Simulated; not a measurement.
# Single-point calculation, with input and output: GaSb (charge −0.25)

The run: single-point calculation of GaSb (P6₃mc, 4 atoms in the cell, total charge −0.25). Method and program: DFT r2SCAN, scalar-relativistic, plane waves, PAW, no spin polarisation.

The structure derives from a Materials Project entry. Figures and captions count atoms from 1; the log counts them from 0 in places.

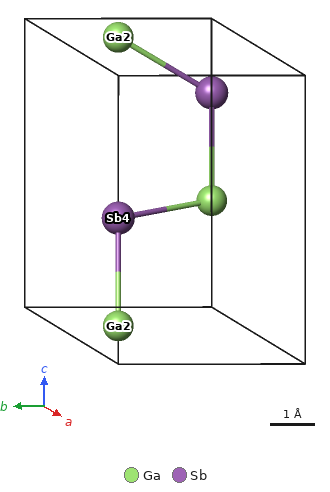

**Figure 1.** The structure (ball-and-stick view of the cell of the calculation, seen at an oblique angle; atoms are numbered from 1 in the order of the input). Near neighbours in the crystal (not all of them lie inside the picture): Ga has 4 Sb at 2.65 to 2.66 Å; Sb has 4 Ga at 2.65 to 2.66 Å.

## The input
```yaml
crystal:
  lattice:
    - [4.3205190237, 0.0, 0.0]
    - [-2.1602595118, 3.741679232, 0.0]
    - [0.0, 0.0, 7.13296547]
  atoms:
    - { symbol: Ga, position: [0.66666667, 0.33333333, 0.50068308] }
    - { symbol: Ga, position: [0.33333333, 0.66666667, 0.00068308] }
    - { symbol: Sb, position: [0.66666667, 0.33333333, 0.87421692] }
    - { symbol: Sb, position: [0.33333333, 0.66666667, 0.37421692] }
total_charge: -0.25
basis:
  ecutwfc: 500
  fft_grid_basis: typed
kpoints:
  mp_grid: { grid: [9, 9, 6] }
hamiltonian:
  xc: r2scan
  pseudopotentials: { kind: paw }
scf:
  occupations: { method: gaussian, width: 0.05 }
output:
  forces: true
  stress: true
  eigenvalues: true
  bader: true
  write_density: true
  volumetric_format: npy
```

Run as:
```bash
dft run input.yaml --threads 2 --pin off --max-ram 4096MiB --backend cpu --events-out ev --progress --plain --runs-dir out
```

## Output
```
Engine: dft, aarch64-unknown-linux-gnu
Pseudopotentials: kind: paw
Pseudopotential: Ga, paw, valence charge 13, recommended cutoff 500 eV (meta_gga), Ga.paw
Pseudopotential: Sb, paw, valence charge 15, recommended cutoff 500 eV (meta_gga), Sb.paw
Functional definition: r2SCAN
  parameter k0 = 0.174
  parameter k1 = 0.065
  parameter a1 = 4.9479
  exchange = r2scan_x(k0 = k0, k1 = k1, a1 = a1)
  correlation = r2scan_c
Crystal: 4 atoms, lattice volume = 115.311 Å³
Basis set: ecut = 500 eV, 2925 PW (Γ), exchange–correlation on 128×128×216 points (64 copies of the dense FFT grid, shifted against one another)
Bands: 34, of which v1, the nominal top of the filled ones, is band 28 counted from 1 (27 counted from 0)
Symmetry: 12 space group operations
Space group: P63mc (ITA 186), of the structure as read, at distance tolerance 4.9e-5 Å
k-points: 48 of 486 (time reversal used)
Non-local potential: Ga, projectors of the file, l = 0: 2, l = 1: 2, l = 2: 3, l = 3: 1
Non-local potential: Sb, projectors of the file, l = 0: 2, l = 1: 2, l = 2: 2, l = 3: 2
PAW form: soft (Blöchl's): semilocal exchange-correlation on the pseudo side does not see the compensation charge
PAW frozen core: Ga, regenerated for the run's functional (the file was generated under x = pbe(κ = 0.804, μ = 0.2195149727645171), c = pbe(β = 0.06672455060314922))
PAW frozen core: Sb, regenerated for the run's functional (the file was generated under x = pbe(κ = 0.804, μ = 0.2195149727645171), c = pbe(β = 0.06672455060314922))
PAW one-centre angular grid: Ga, 590 points (default); XC on 160 Gauss nodes
PAW one-centre angular grid: Sb, 590 points (default); XC on 160 Gauss nodes
Initial density: superposition of atomic densities (neutral atoms scaled as one to the charged cell's electrons: chi_scale 0, normalization atom), corrected by the library's trained network
Initial wavefunctions: pseudopotential atomic-orbital guess
Functional: x = r2scan, c = r2scan; τ floored in thin density (d = 2e-4 eV/Å³)
SCF iter   1: F=—  HF=-20577.603634 eV  |F-HF|=—  |Δ(HF+E_count)|=         —  Δρ=9.89e-3  dr2=1.37e-1  dr2_τ=6.72e-3  ethr=1.77e-3  ⟨swp⟩=6.9  Hψ=6882  notcnv=0
preconditioner: auto → LDOS  [metal: Δε(μ)=0.058 eV  Ē_g=14.062 eV  σ=0.050 eV  W_gap=0.45  n_scr=22 (ndim 8)  ℏωp=20.8 eV  f_vac=0.088  D(μ)=1.41/eV (n_scr^D=2)  β→1.0]
SCF iter   2: F=—  HF=-20577.586557 eV  |F-HF|=—  |Δ(HF+E_count)|=   1.71e-2  Δρ=6.15e-3  dr2=2.71e-2  dr2_τ=1.39e-4  ethr=2.43e-4  ⟨swp⟩=3.0  Hψ=3798  notcnv=0  defer=61
SCF iter   3: F=—  HF=-20577.578521 eV  |F-HF|=—  |Δ(HF+E_count)|=   8.04e-3  Δρ=1.04e-3  dr2=1.97e-3  dr2_τ=3.76e-5  ethr=4.82e-5  ⟨swp⟩=2.0  Hψ=3143  notcnv=0  defer=61
SCF iter   4: F=—  HF=-20577.578642 eV  |F-HF|=—  |Δ(HF+E_count)|=   1.21e-4  Δρ=1.01e-3  dr2=6.22e-4  dr2_τ=1.17e-5  ethr=3.50e-6  ⟨swp⟩=2.0  Hψ=2956  notcnv=0  defer=61
SCF iter   5: F=—  HF=-20577.578335 eV  |F-HF|=—  |Δ(HF+E_count)|=   3.08e-4  Δρ=3.23e-4  dr2=1.46e-4  dr2_τ=9.11e-7  ethr=1.11e-6  ⟨swp⟩=2.0  Hψ=2446  notcnv=0  defer=61
SCF iter   6: F=—  HF=-20577.578278 eV  |F-HF|=—  |Δ(HF+E_count)|=   5.70e-5  Δρ=8.60e-5  dr2=1.02e-5  dr2_τ=1.74e-7  ethr=2.60e-7  ⟨swp⟩=2.0  Hψ=2926  notcnv=0  defer=61
SCF iter   7: F=—  HF=-20577.578283 eV  |F-HF|=—  |Δ(HF+E_count)|=   5.40e-6  Δρ=3.40e-5  dr2=1.71e-6  dr2_τ=6.56e-8  ethr=1.82e-8  ⟨swp⟩=2.0  Hψ=2928  notcnv=0  defer=61
SCF iter   8: F=-20577.578283 eV  HF=-20577.578283 eV  |F-HF|=5.97e-9  |Δ(HF+E_count)|=   5.36e-8  Δρ=5.55e-6  dr2=4.86e-8  dr2_τ=7.16e-10  ethr=1.78e-10  ⟨swp⟩=8.8  Hψ=8349  notcnv=0
SCF 1 converged in 8 iterations: F = -20577.578283 eV  dr2 = 4.86e-8
  greatest PAW one-centre occupation: 0.993 electrons in one spin orbital (limit 2), on the Ga atom at site 0 (counted from 0), in its partial waves of l = 2
```

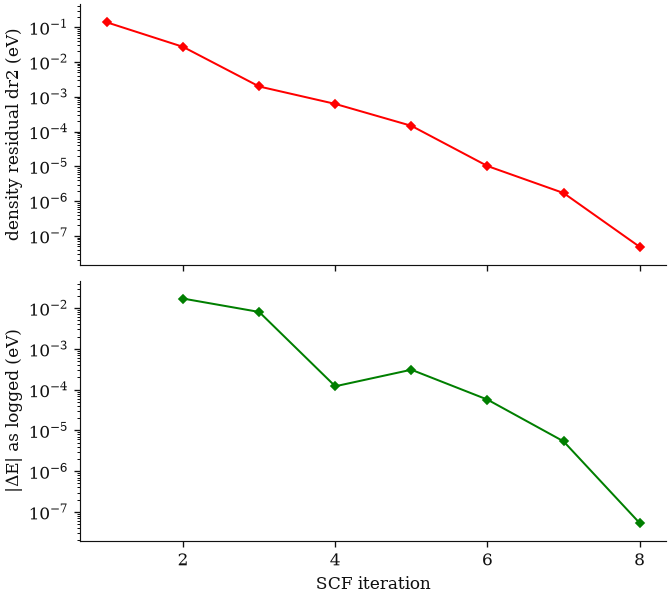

**Figure 2.** Convergence of the self-consistent field: density residual dr2 and size of the energy change against the SCF iteration. The residual falls at every step.

```
SCF converged after 8 iterations
Free energy (F): -20577.578283 eV
Harris-Foulkes:  -20577.578283 eV  (|F-HF|=5.97e-9)
Internal energy: -20577.576561 eV  (E = F + TS)
E sigma→0 (E₀):  -20577.577422 eV
Entropy (-TS):   -0.001722 eV (-0.431 meV/atom)
Fermi energy:    8.537241 eV
--- Per-component energies (eV) ---
  E_band       = -561.805411
  E_kinetic    = 645.572246
  E_local      = -7864.419166  (includes V_loc(G=0)·N_el)
  E_nonlocal   = 1580.262958
  E_hartree    = 3623.842147
  E_xc         = -380.956711
  E_vxc        = -326.828848  (∫ρ·V_xc dr)
  E_paw        = -13212.053052  (= ΣΔE_a)
  E_vpaw       = -1864.444961  (= ΣTr[D̂ρ^β])
  E_aug_tail   = -0.000082  (compensation charges beyond the density's cutoff)
  E_vtau       = 20.356342  (kinetic-family band-sum trace: ∫τ·v_τ [+ j·A + Jᵃ·Aᵃ] dr)
  E_ewald      = -4969.530834
  E_core_change = -0.294066  (= ΣΔE_core)
  E_smearing   = -0.001722  (= −TS)
  E_closure    = -0.000000  (closes the sum)
  E_deformation_potential = -3.244443  (in the stress; not in F)
  Σ components = -20577.578283   (vs F -20577.578283, Δ=0.00e0)
--- Forces (eV/Å), atoms counted from 1 ---
  atom   1  Ga    -0.00000000     0.00000000    -0.00974027
  atom   2  Ga     0.00000000    -0.00000000    -0.00974027
  atom   3  Sb    -0.00000000     0.00000000     0.00968147
  atom   4  Sb     0.00000000    -0.00000000     0.00968147
  max |Σ_I F_I| component: 1.18e-4 eV/Å
--- Stress (GPa, compression-positive) ---
        0.254502       0.000000       0.000000
        0.000000       0.254502       0.000000
        0.000000      -0.000000      -0.128330
  P = ⅓ Tr σ = 0.1269 GPa (1.269 kbar)
--- Band table (eV; the first three rows and the last of 48) ---
  k-point 0: bands = ["-22.0627", "-22.0619", "-22.0594", "-22.0594", "-22.0581", "-22.0581", "-22.0376", "-22.0376", "-22.0350", "-22.0350", "-8.0506", "-8.0210", "-8.0186", "-8.0186", "-8.0090", "-8.0090", "-7.9674", "-7.9674", "-7.9637", "-7.9637", "-4.4902", "-2.8009", "0.8392", "6.1877", "6.1877", "7.2809", "7.5146", "7.5146", "7.9112", "7.9252", "10.2195", "10.2195", "10.5956", "12.1554"]
  k-point 1: bands = ["-22.0627", "-22.0620", "-22.0593", "-22.0593", "-22.0581", "-22.0581", "-22.0374", "-22.0374", "-22.0352", "-22.0352", "-8.0487", "-8.0230", "-8.0180", "-8.0180", "-8.0097", "-8.0097", "-7.9671", "-7.9671", "-7.9639", "-7.9639", "-4.4159", "-2.9950", "1.1881", "6.0808", "6.2534", "6.2534", "7.3848", "7.3848", "8.0035", "8.8202", "10.3508", "10.3508", "10.6644", "11.9840"]
  k-point 2: bands = ["-22.0625", "-22.0621", "-22.0591", "-22.0591", "-22.0584", "-22.0584", "-22.0369", "-22.0369", "-22.0356", "-22.0356", "-8.0433", "-8.0285", "-8.0164", "-8.0164", "-8.0117", "-8.0117", "-7.9663", "-7.9663", "-7.9644", "-7.9644", "-4.1972", "-3.4157", "2.0692", "4.6235", "6.4437", "6.4437", "7.0791", "7.0791", "8.2335", "8.9636", "10.6811", "10.6811", "11.5771", "11.5813"]
  k-point 47: bands = ["-22.0610", "-22.0610", "-22.0569", "-22.0569", "-22.0565", "-22.0565", "-22.0355", "-22.0355", "-22.0354", "-22.0354", "-8.0596", "-8.0596", "-8.0013", "-8.0013", "-8.0010", "-8.0010", "-7.9680", "-7.9680", "-7.9674", "-7.9674", "-2.1144", "-2.1144", "0.6226", "0.6226", "3.7466", "3.7466", "5.6662", "5.6662", "9.1326", "9.1326", "11.7224", "11.7224", "13.1778", "13.1778"]
--- Bader charges: 4 sites ---
  site symbol  charge [e]  shift [e]
     0     Ga      0.3121     0.0007
     1     Ga      0.3120     0.0007
     2     Sb     -0.4370     0.0007
     3     Sb     -0.4371     0.0007
  estimated error of the sums over rays = 3.3e-4 e
```

## Results in brief

- outcome: converged
- space group (tolerance 0.01 Å): P6₃mc (186)
- electrons treated: 56.250
- free energy: −20577.5783 eV
- Fermi energy: 8.537 eV
- gap on the k-point mesh: none (metallic)
- pressure: 0.13 GPa
- largest force (length of the vector): 0.010 eV/Å
- hardware: 2 threads of Arm Neoverse N1, 98 GiB of memory available, shared host
- wall time: 73 s (CPU time 2.4 min)
- peak memory: 0.62 GiB
